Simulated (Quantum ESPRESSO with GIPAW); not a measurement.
# C₅H₈O₃: which site gives which ¹³C line

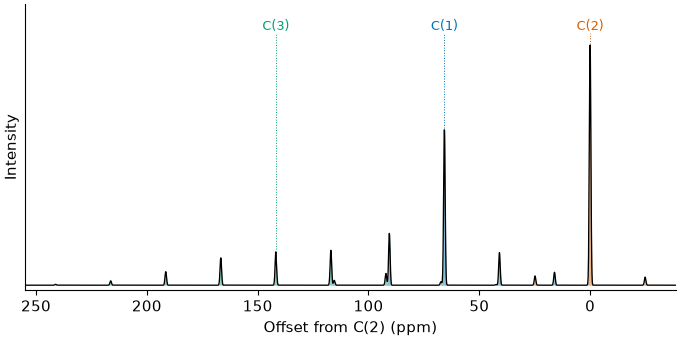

C₅H₈O₃ in the monoclinic space group C2/c. The magnetic shielding tensors come from a GIPAW calculation (PBEsol, Quantum ESPRESSO), after the atoms had been relaxed in the given cell. The axis gives shifts against the most shielded site, C(2), without a reference compound. The spectrum is drawn from the tensors for spinning at 5 kHz in 18.8 T, with lines 0.80 ppm wide; couplings between nuclei are left out.

```
site                                neighbours  atoms in the computed cell  offset (ppm)
C(3)                 three O at 1.22 to 1.34 Å                           2         141.8
C(1)  one O, two C and one H at 1.10 to 1.54 Å                           4          65.7
C(2)       one C and three H at 1.10 to 1.50 Å                           4           0.0
```

A line together with its sidebands counts the atoms of its site, here 1 : 2 : 2 from left to right. The scale runs to the left, so the line farthest to the right belongs to the most shielded site, C(2). Sidebands repeat each line at steps of 24.8 ppm, the spinning rate over the resonance frequency (201.3 MHz).

Wall times in the study that this comes from, which may hold more runs than are used here (PBEsol, H8C5O3, 32 atoms, k-mesh 3×3×2, cutoff 55 Ry), all on 4 MPI ranks of Arm Neoverse V1, shared host:

| program | run | wall time |
| --- | --- | --- |
| Quantum ESPRESSO's pw.x | SCF | 2.2 min |
| Quantum ESPRESSO's gipaw.x | NMR shieldings | 18 min |

Each time is that of one step. Some steps read the files of earlier runs, which need not all be listed here.

[This study's Quantum ESPRESSO runs used a patched development version (8.0dev).]
